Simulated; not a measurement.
# HoP: parallel and opposed starts

Wanted: the moments of HoP and the energy of each order that was tried.

Calculated with an electronic-structure code; LDA with U = 6 eV on Ho f; plane-wave spin-polarised DFT, collinear, default PAW files, self-consistent single point.

In doubt: a part-filled 4f shell, where there is one, can sit in one of many states (steps 2, 3, 4), so energies may not be the lowest and differences between runs may mislead; derivatives with an open 4f shell can jump between states (in some of the runs), which bears on exchange couplings and what follows from them.

## Step 1: The starting structure

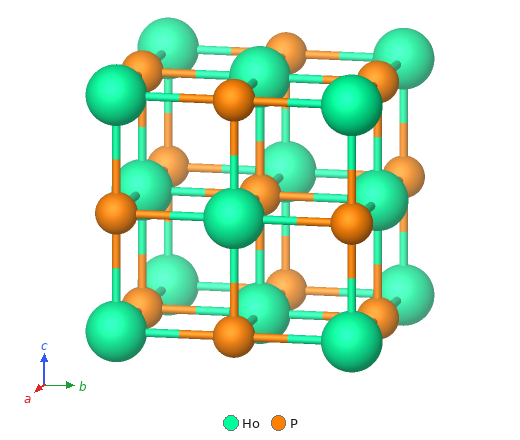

Start, viewed slightly off an axis; holmium green, phosphorus orange. This picture shows the conventional cell, with its axes. Some periodic images of atoms are drawn too.

Coordinates:

```cif
data_structure
_symmetry_space_group_name_H-M 'P 1'
_symmetry_Int_Tables_number 1
_cell_length_a 3.9739
_cell_length_b 3.9739
_cell_length_c 3.9739
_cell_angle_alpha 60.000
_cell_angle_beta 60.000
_cell_angle_gamma 60.000
_cell_volume 44.38
loop_
_atom_site_label
_atom_site_type_symbol
_atom_site_fract_x
_atom_site_fract_y
_atom_site_fract_z
_atom_site_occupancy
Ho1 Ho 0.00000 0.00000 0.00000 1
P2 P 0.50000 0.50000 0.50000 1
```

## Step 2: Run 1 (ferro +)

The first start has every moment pointing the same way.

Contents of input.yaml:

```yaml
crystal:
  lattice:
    - [0.0, 2.81, 2.81]
    - [2.81, 0.0, 2.81]
    - [2.81, 2.81, 0.0]
  atoms:
    - { symbol: Ho, position: [0.0, 0.0, 0.0], spin: 4.0 }
    - { symbol: P, position: [0.5, 0.5, 0.5] }
magnetization:
  spin_polarized: true
kpoints:
  mp_grid: { grid: [10, 10, 10] }
hamiltonian:
  xc: lda
  hubbard: { sites: [{ species: Ho, l: f, u_eff: 6.0 }] }
scf:
  occupations: { method: fermi_dirac, width: 0.1 }
  lower_state_search: "off"
checkpoint:
  write: ground.run
  compress: false
  write_wavefunctions: false
  write_every: 100000
```

Command:

```sh
$ dft run input.yaml --threads 2 --pin off --max-ram 5120MiB --backend cpu --events-out ev --progress --plain --runs-dir out
```

Numbers of over 12 decimals in the logs are rounded to 6 here.

Log:

```text
Ho: projections on atomic orbitals take those of the free atom [Kr 4d10] 4f11 5s2 5p6 5d0 6s2, of charge +0.00 (hamiltonian.pseudopotentials.projection_atoms); the dataset's partial waves leave at most 4.5e-4 of an orbital's norm unspanned inside its sphere
P: projections on atomic orbitals take those of the free atom [Ne] 3s2 3p3, of charge +0.00 (hamiltonian.pseudopotentials.projection_atoms); the dataset's partial waves leave at most 1.0e-7 of an orbital's norm unspanned inside its sphere
Engine: dft, aarch64-unknown-linux-gnu
Pseudopotentials: kind: paw
Pseudopotential: Ho, paw, valence charge 21, recommended cutoff 420 eV (normal), Ho.paw
Pseudopotential: P, paw, valence charge 5, recommended cutoff 420 eV (normal), P.paw
Functional definition: SPW92
  exchange = slater_x
  correlation = pw_c
Crystal: 2 atoms, lattice volume = 44.376 Å³
Basis set: ecut = 420 eV, 893 PW (Γ)
Bands: 19, of which v1, the nominal top of the filled ones, is band 13 counted from 1 (12 counted from 0)
Symmetry: 48 space group operations
Space group: Fm-3m (ITA 225), of the structure as read, at distance tolerance 3.5e-5 Å
Magnetic group: BNS 225.116 (UNI 1618), of the structure as read, at distance tolerance 3.5e-5 Å
k-points: 47 of 1000
Non-local potential: Ho, projectors of the file, l = 0: 3, l = 1: 2, l = 2: 2, l = 3: 3
Non-local potential: P, projectors of the file, l = 0: 2, l = 1: 2, l = 2: 2
PAW form: soft (Blöchl's): semilocal exchange-correlation on the pseudo side does not see the compensation charge
PAW frozen core: Ho, regenerated for the run's functional, and the local potential with it (the file was generated under x = pbe(κ = 0.804, μ = 0.219515), c = pbe(β = 0.066725))
PAW frozen core: P, regenerated for the run's functional, and the local potential with it (the file was generated under x = pbe(κ = 0.804, μ = 0.219515), c = pbe(β = 0.066725))
PAW one-centre angular grid: Ho, 590 points (default); XC on 64 Gauss nodes
PAW one-centre angular grid: P, 110 points (default); XC on 64 Gauss nodes
Initial density: superposition of atomic densities (chi_scale 0.1, normalization cell, long waves kept (reshape's long-wave potential 0.00 eV rms))
Starting moments: Σ|m| = 4 μB on 1 of 2 sites
Initial wavefunctions: pseudopotential atomic-orbital guess
Functional: x = slater, c = lda
SCF iter   1: F=—  HF=-11822.762172 eV  |F-HF|=—  |Δ(HF+E_count)|=         —  Δρ=1.63e-1 (↑8.49e-2 ↓1.63e-1)  dr2=2.40e0  dr2_m=6.20e0  M=4.097 μB ∫|m|=4.137 μB  β_m=1.00  ethr=3.10e-3  ⟨swp⟩=5.6  Hψ=8621  notcnv=0
preconditioner: auto → Kerker (q_TF=auto, 2.496 Å⁻¹)  [metal: Δε(μ)=0.000 eV  Ē_g=11.271 eV  σ=0.100 eV  W_gap=0.00  n_scr=14 (ndim 8)  ℏωp=27.3 eV  f_vac=0.000  D(μ)=15.04/eV (n_scr^D=338)]
spin=Collinear: Kerker preconditioning applied to the charge; magnetization (m = ρ↑ − ρ↓) channel mixes plain (no charge-response kernel on spin).
SCF iter   2: F=—  HF=-11821.949982 eV  |F-HF|=—  |Δ(HF+E_count)|=   8.12e-1  Δρ=1.21e-1 (↑1.83e-2 ↓1.21e-1)  dr2=5.08e0  dr2_m=1.81e0  M=3.172 μB ∫|m|=3.172 μB  β_m=0.30  ethr=3.10e-3  ⟨swp⟩=3.0  Hψ=4629  notcnv=0
SCF iter   3: F=—  HF=-11822.466509 eV  |F-HF|=—  |Δ(HF+E_count)|=   5.17e-1  Δρ=4.29e-2 (↑1.04e-2 ↓4.29e-2)  dr2=8.09e-1  dr2_m=1.54e-1  M=3.968 μB ∫|m|=3.968 μB  β_m=1.00  ethr=3.10e-3  ⟨swp⟩=2.9  Hψ=4069  notcnv=0
SCF iter   4: F=—  HF=-11822.789729 eV  |F-HF|=—  |Δ(HF+E_count)|=   3.23e-1  Δρ=4.36e-2 (↑9.45e-3 ↓4.36e-2)  dr2=4.80e-1  dr2_m=2.63e-1  M=3.670 μB ∫|m|=3.670 μB  β_m=0.30  ethr=3.10e-3  ⟨swp⟩=2.3  Hψ=3516  notcnv=0
SCF iter   5: F=—  HF=-11823.605555 eV  |F-HF|=—  |Δ(HF+E_count)|=   8.16e-1  Δρ=1.88e-2 (↑4.43e-3 ↓1.88e-2)  dr2=2.29e-2  dr2_m=4.44e-2  M=3.794 μB ∫|m|=3.797 μB  β_m=1.00  ethr=1.85e-3  ⟨swp⟩=1.7  Hψ=2514  notcnv=0  defer=1
SCF iter   6: F=—  HF=-11825.282316 eV  |F-HF|=—  |Δ(HF+E_count)|=    1.68e0  Δρ=2.75e-2 (↑7.66e-3 ↓2.75e-2)  dr2=2.46e-1  dr2_m=8.30e-2  M=3.936 μB ∫|m|=3.951 μB  β_m=1.00  ethr=8.79e-5  ⟨swp⟩=2.0  Hψ=3248  notcnv=0
SCF iter   7: F=—  HF=-11826.450055 eV  |F-HF|=—  |Δ(HF+E_count)|=    1.17e0  Δρ=2.06e-2 (↑1.12e-2 ↓2.06e-2)  dr2=3.37e-1  dr2_m=1.31e-2  M=3.977 μB ∫|m|=4.029 μB  β_m=1.00  ethr=8.79e-5  ⟨swp⟩=2.0  Hψ=3460  notcnv=0
SCF iter   8: F=—  HF=-11827.304179 eV  |F-HF|=—  |Δ(HF+E_count)|=   8.54e-1  Δρ=2.43e-2 (↑1.95e-2 ↓2.43e-2)  dr2=6.90e-1  dr2_m=3.10e-3  M=3.986 μB ∫|m|=4.075 μB  β_m=0.30  ethr=8.79e-5  ⟨swp⟩=2.6  Hψ=4018  notcnv=0
Mixer restart at iter 8: flushing history
spin-set hold released at iteration 8 (site moments contracting): the magnetisation degrees of freedom join the quasi-Newton model from the next iteration; the mixer history was flushed
SCF iter   9: F=—  HF=-11827.456407 eV  |F-HF|=—  |Δ(HF+E_count)|=   1.52e-1  Δρ=1.25e-2 (↑1.06e-2 ↓1.25e-2)  dr2=1.88e-1  dr2_m=1.11e-3  M=3.983 μB ∫|m|=4.062 μB  β_m=0.54  ethr=8.79e-5  ⟨swp⟩=3.2  Hψ=4743  notcnv=0
SCF iter  10: F=—  HF=-11827.731155 eV  |F-HF|=—  |Δ(HF+E_count)|=   2.75e-1  Δρ=1.10e-2 (↑7.72e-3 ↓1.10e-2)  dr2=1.39e-1  dr2_m=1.17e-3  M=3.990 μB ∫|m|=4.088 μB  β_m=0.49  ethr=8.79e-5  ⟨swp⟩=2.6  Hψ=4546  notcnv=0
SCF iter  11: F=—  HF=-11827.678466 eV  |F-HF|=—  |Δ(HF+E_count)|=   5.27e-2  Δρ=2.15e-3 (↑1.10e-3 ↓2.15e-3)  dr2=5.88e-3  dr2_m=2.03e-4  M=3.987 μB ∫|m|=4.082 μB  β_m=0.75  ethr=8.79e-5  ⟨swp⟩=3.2  Hψ=4259  notcnv=0
SCF iter  12: F=—  HF=-11827.677757 eV  |F-HF|=—  |Δ(HF+E_count)|=   7.09e-4  Δρ=1.54e-3 (↑6.60e-4 ↓1.54e-3)  dr2=1.21e-3  dr2_m=9.62e-5  M=3.985 μB ∫|m|=4.078 μB  β_m=0.87  ethr=2.26e-5  ⟨swp⟩=2.0  Hψ=3941  notcnv=0
SCF iter  13: F=—  HF=-11827.677774 eV  |F-HF|=—  |Δ(HF+E_count)|=   1.70e-5  Δρ=5.03e-4 (↑3.15e-4 ↓5.03e-4)  dr2=1.68e-4  dr2_m=4.48e-6  M=3.985 μB ∫|m|=4.078 μB  β_m=0.94  ethr=4.65e-6  ⟨swp⟩=2.0  Hψ=3070  notcnv=0
SCF iter  14: F=—  HF=-11827.677756 eV  |F-HF|=—  |Δ(HF+E_count)|=   1.81e-5  Δρ=4.36e-5 (↑3.80e-5 ↓4.36e-5)  dr2=2.39e-6  dr2_m=2.11e-8  M=3.985 μB ∫|m|=4.078 μB  β_m=0.95  ethr=6.46e-7  ⟨swp⟩=2.3  Hψ=2460  notcnv=0
SCF iter  15: F=—  HF=-11827.677757 eV  |F-HF|=—  |Δ(HF+E_count)|=   4.44e-7  Δρ=2.35e-5 (↑1.40e-5 ↓2.35e-5)  dr2=7.63e-7  dr2_m=1.59e-8  M=3.985 μB ∫|m|=4.078 μB  β_m=0.98  ethr=9.19e-9  ⟨swp⟩=2.0  Hψ=2962  notcnv=0
SCF iter  16: F=-11827.677756 eV  HF=-11827.677756 eV  |F-HF|=8.44e-10  |Δ(HF+E_count)|=   1.13e-7  Δρ=3.49e-6 (↑2.84e-6 ↓3.49e-6)  dr2=1.21e-8  dr2_m=1.16e-9  M=3.985 μB ∫|m|=4.078 μB  ethr=3.85e-10  ⟨swp⟩=1.8  Hψ=5651  notcnv=0
SCF 1 converged in 16 iterations: F = -11827.677756 eV  dr2 = 1.21e-8
  greatest PAW one-centre occupation: 0.995 electrons in one spin orbital (limit 2), on the Ho atom at site 0 (counted from 0), in its partial waves of l = 0
SCF converged after 16 iterations
Magnetization: 3.9853 μB (14.9926 up, 11.0074 down)
Absolute magnetization: 4.0727 μB (∫|ρ↑−ρ↓|, with the PAW one-centre terms)
Spin contamination: 0.0220 ħ² per cell (⟨S²⟩ above its minimum at these occupations)
Per-site moments (μB) at R_I (Å): [(3.986653, 1.159125), (-0.041168, 1.159125)]
Free energy (F): -11827.677756 eV
Harris-Foulkes:  -11827.677756 eV  (|F-HF|=8.44e-10)
Internal energy: -11827.670845 eV  (E = F + TS)
E sigma→0 (E₀):  -11827.674301 eV
Entropy (-TS):   -0.006911 eV (-3.456 meV/atom)
Fermi energy:    11.359755 eV
--- Per-component energies (eV) ---
  E_band       = -42.236874
  E_kinetic    = 450.099119
  E_local      = -4035.404523  (includes V_loc(G=0)·N_el)
  E_nonlocal   = 646.049656
  E_hartree    = 1709.991379
  E_xc         = -259.341574
  E_vxc        = -290.380816  (∫ρ·V_xc dr)
  E_hubbard    = 0.250856  (on-site DFT+U / exact-exchange correction)
  E_vhub       = -29.579960  (the Hubbard potential's part of the band-sum identity)
  E_paw        = -7310.839498  (= ΣΔE_a)
  E_vpaw       = -203.002974  (= ΣTr[D̂ρ^β])
  E_aug_tail   = 0.000032  (compensation charges beyond the density's cutoff)
  E_ewald      = -3030.317805
  E_core_change = 1.841512  (= ΣΔE_core)
  E_smearing   = -0.006911  (= −TS)
  E_closure    = 0.000000  (closes the sum)
  Σ components = -11827.677756   (vs F -11827.677756, Δ=0.00e0)
Occupation matrices written to <dir>
```

It took 4 s on 2 threads of Arm Neoverse V2, shared host; peak memory 0.36 GiB; 7.5 s of CPU time.

Site moment by atom:

```
atom  site moment (μB)
 Ho1              3.99
  P2             -0.04
```

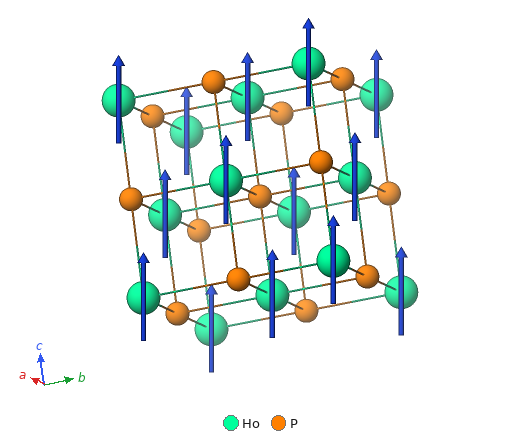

Site moment as arrows, the longest 3.99 μB. Up and down stand for the sign. Arrows give size and sign along the axis of quantisation, drawn up and down the page. Some periodic images of atoms are drawn too.

The run ends ferromagnetic, with moments up to 3.99 μB.

## Step 3: Order 2, typed as antiferro q=(0,1/2,1/2) +−

Wavevectors q are in fractions of the reciprocal vectors of the first cell as typed.

Opposed moments come next; the k mesh has the same density, so that energies compare.

This order needs a doubled cell of 4 atoms.

input.yaml, the sections that differ from step 2:

```yaml
crystal:
  lattice:
    - [0.0, 2.81, 2.81]
    - [5.62, 0.0, 5.62]
    - [5.62, 2.81, 2.81]
  atoms:
    - { symbol: Ho, position: [0.0, 0.0, 0.0], spin: 4.0 }
    - { symbol: Ho, position: [0.0, 0.5, 0.0], spin: -4.0 }
    - { symbol: P, position: [0.5, 0.0, 0.5] }
    - { symbol: P, position: [0.5, 0.5, 0.5] }
kpoints:
  mp_grid: { grid: [10, 5, 10] }
# magnetization, hamiltonian, scf, checkpoint: as in step 2
```

Log:

```text
[...]
Crystal: 4 atoms, lattice volume = 88.752 Å³
Basis set: ecut = 420 eV, 1739 PW (Γ)
Bands: 36, of which v1, the nominal top of the filled ones, is band 26 counted from 1 (25 counted from 0)
Symmetry: 16 space group operations
[...]
k-points: 63 of 500
[...]
Starting moments: Σ|m| = 8 μB on 2 of 4 sites
Starting magnetic order: antiferromagnet; a translation exchanges its spin sublattices: spin-degenerate at every k-point
[...]
SCF iter   1: F=—  HF=-23645.571647 eV  |F-HF|=—  |Δ(HF+E_count)|=         —  Δρ=1.31e-1 (↑1.31e-1 ↓1.31e-1)  dr2=4.94e0  dr2_m=1.26e1  M=0.000 μB ∫|m|=8.302 μB  β_m=1.00  ethr=3.10e-3  ⟨swp⟩=6.0  Hψ=8779  notcnv=0  defer=4
[...]
SCF iter  18: F=-23655.353946 eV  HF=-23655.353946 eV  |F-HF|=8.25e-9  |Δ(HF+E_count)|=   5.07e-9  Δρ=1.99e-6 (↑1.99e-6 ↓1.99e-6)  dr2=1.85e-8  dr2_m=4.26e-11  M=0.000 μB ∫|m|=8.101 μB  ethr=1.92e-10  ⟨swp⟩=2.0  Hψ=6989  notcnv=0
SCF 1 converged in 18 iterations: F = -23655.353946 eV  dr2 = 1.85e-8
[...]
SCF converged after 18 iterations
Magnetization: 0.0000 μB (26.0000 up, 26.0000 down)
Absolute magnetization: 8.0907 μB (∫|ρ↑−ρ↓|, with the PAW one-centre terms)
[...]
Per-site moments (μB) at R_I (Å): [(3.986049, 1.159125), (-3.986049, 1.159125), (0.015467, 1.159125), (-0.015467, 1.159125)]
Free energy (F): -23655.353946 eV
[...]
Internal energy: -23655.339019 eV  (E = F + TS)
E sigma→0 (E₀):  -23655.346483 eV
Entropy (-TS):   -0.014927 eV (-3.732 meV/atom)
Fermi energy:    11.341829 eV
[...]
Occupation matrices written to <dir>
```

Run time: 10 s. Hardware: 2 threads; peak memory 0.62 GiB; 20 s of CPU time.

Site moment by atom:

| atom | site moment (μB) |
| --- | --- |
| Ho1 | 3.99 |
| Ho2 | -3.99 |
| P3 | 0.02 |
| P4 | -0.02 |

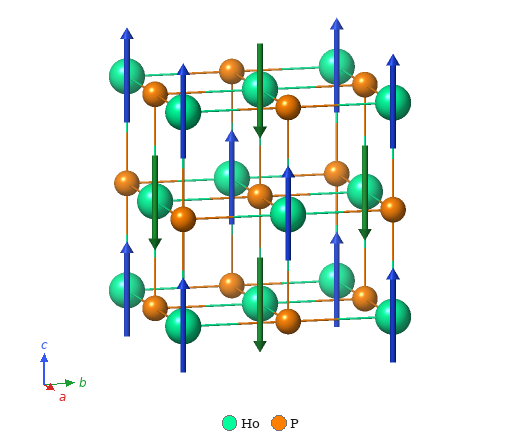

Site moment as arrows, the longest 3.99 μB. Up and down stand for the sign. Arrows give size and sign along the axis of quantisation, drawn up and down the page. The two directions have two colours. Some periodic images of atoms are drawn too.

The run ends antiferromagnetic, with moments up to 3.99 μB, 0.392 meV an atom above the first run in free energy.

## Step 4: Order 3, typed as antiferro q=(0,0,1/2) +−

The density is converged from the given moments; the state reached depends on that start.

The cell is doubled to 4 atoms to hold this order.

This run holds the same structure in another cell (b 7.948 → 3.974 Å, c 6.883 → 7.948 Å, α 30.0 → 60.0°, β 54.7 → 60.0°).

input.yaml, the sections that differ from step 3:

```yaml
crystal:
  lattice:
    - [0.0, 2.81, 2.81]
    - [2.81, 0.0, 2.81]
    - [5.62, 5.62, 0.0]
  atoms:
    - { symbol: Ho, position: [0.0, 0.0, 0.0], spin: 4.0 }
    - { symbol: Ho, position: [0.0, 0.0, 0.5], spin: -4.0 }
    - { symbol: P, position: [0.5, 0.5, 0.25] }
    - { symbol: P, position: [0.5, 0.5, 0.75] }
kpoints:
  mp_grid: { grid: [10, 10, 5] }
# magnetization, hamiltonian, scf, checkpoint: as in step 3
```

Log:

```text
[...]
Crystal: 4 atoms, lattice volume = 88.752 Å³
Basis set: ecut = 420 eV, 1755 PW (Γ)
Bands: 36, of which v1, the nominal top of the filled ones, is band 26 counted from 1 (25 counted from 0)
Symmetry: 12 space group operations
[...]
k-points: 58 of 500
[...]
Starting moments: Σ|m| = 8 μB on 2 of 4 sites
[...]
Per-site moments (μB) at R_I (Å): [(4.003055, 1.159125), (-4.003055, 1.159125), (-1.8328959847790084e-16, 1.159125), (2.1972430455156907e-16, 1.159125)]
Free energy (F): -23655.303426 eV
[...]
Internal energy: -23655.286298 eV  (E = F + TS)
E sigma→0 (E₀):  -23655.294862 eV
Entropy (-TS):   -0.017128 eV (-4.282 meV/atom)
Fermi energy:    11.384179 eV
[...]
Occupation matrices written to <dir>
[key lines of the parts left out:]
SCF converged after 21 iterations
Magnetization: 0.0000 μB (26.0000 up, 26.0000 down)
```

Run time: 12 s. Hardware: 2 threads; peak memory 0.59 GiB; 23 s of CPU time.

Site moment by atom:

| atom | site moment (μB) |
| --- | --- |
| Ho1 | 4.00 |
| Ho2 | -4.00 |
| P3 | 0.00 |
| P4 | 0.00 |

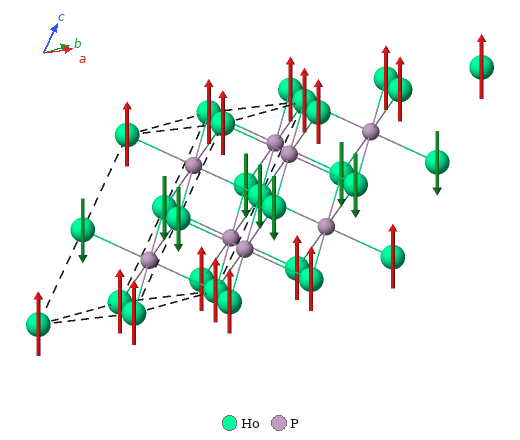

Site moment as arrows, the longest 4.00 μB. Up and down stand for the sign. Arrows give size and sign along the axis of quantisation, drawn up and down the page. The two directions have two colours. Bonds to atoms that aren't drawn are left out. 2×2×1 cells are drawn. Some periodic images of atoms are drawn too.

The run ends antiferromagnetic, with moments up to 4.00 μB, 13.0 meV an atom above the first run in free energy.

## Step 5: Energies of the orders

Lowest of the starts tried; no proof of the ground state. Ranking, by row:

```csv
typed order,final state,order kept,energy over the lowest (meV an atom),energy (meV a magnetic atom),largest moment (μB),net moment (μB a cell),atoms
ferro +,ferromagnetic,yes,0,0,3.987,3.985,2
"antiferro q=(0,1/2,1/2) +-",antiferromagnetic,yes,0.392,0.783,3.986,0,4
"antiferro q=(0,0,1/2) +-",antiferromagnetic,yes,13.02,26.04,4.003,0,4
```

## Step 6: Check by the couplings

Couplings from a run on the lowest state (constrained moments), for some of the shells:

```csv
pair,distance (Å),mean J (meV),range within the shell (meV)
Ho–Ho,3.97,0.0334,0
Ho–Ho,5.62,0.0278,0
Ho–Ho,6.88,-0.00224,0
Ho–Ho,7.95,0.0174,0
Ho–Ho,8.89,0.00818,0
Ho–Ho,9.73,0.00278,0
Ho–Ho,10.51,2.6e-4,0
```

With E = −Σ J e·e over ordered pairs, summed pair by pair out to 11.24 Å, the orders cost (meV a magnetic atom):

```csv
typed order,self-consistent,from the couplings
ferro +,0.0,0.0
"antiferro q=(0,1/2,1/2) +-",0.8,0.7
"antiferro q=(0,0,1/2) +-",26.0,0.9
```

## Step 7: Outcome

| Quantity | Value |
| --- | --- |
| lowest state found | ferromagnetic (typed ferro +) |
| largest site moment in that state | 3.99 μB |
| net moment a cell in that state | 3.99 μB |
| next state | antiferromagnetic, 0.783 meV a magnetic atom higher |

Of the runs that finished, the ferromagnetic state from the start «ferro +» lies lowest, with moments up to 3.99 μB, 0.78 meV a magnetic atom below the next, an antiferromagnetic state. The two lowest states lie so close that the mesh, the functional or spin–orbit coupling could swap them. The moments on Ho change by no more than 1 % between the orders, so they keep their size. The couplings rank the orders as the self-consistent runs do; the largest miss is 25.1 meV, on an order at 26.0 meV. These are free energies at a smearing of 0.1 eV.

**Limits.** Only free energies at a smearing of 0.1 eV are compared; with states at the Fermi level the differences shift at zero width. Only the starts of this study were tried, which is no proof of the ground state: further patterns and wavevectors are not in the ranking. The cell is a database entry; whether it is the phase that this substance takes at low temperature was not checked, so the results belong to this structure alone. The program's own search for lower states was off in the run that this rests on. Open f shells have many stationary orbital fillings and no spin–orbit coupling acts here, so the state need not be the lowest and spin-only moments miss the orbital part.

[Logs and program files are shortened in this print: banners, set-up blocks, solver, clock and traceback lines can be left out without a mark of their own.]

[Logs are printed without paths, hosts, clocks, repeated set-up lines and the standing remarks that a program may print on its own settings, such as how far it seeks lower states.]

[Hosts, paths, dates, database ids (printed as entryN), source tags and the programs' standing remarks are cut or masked in the printed files.]

[Where a cell is said to come from a database of computed structures, the database is the Materials Project.]
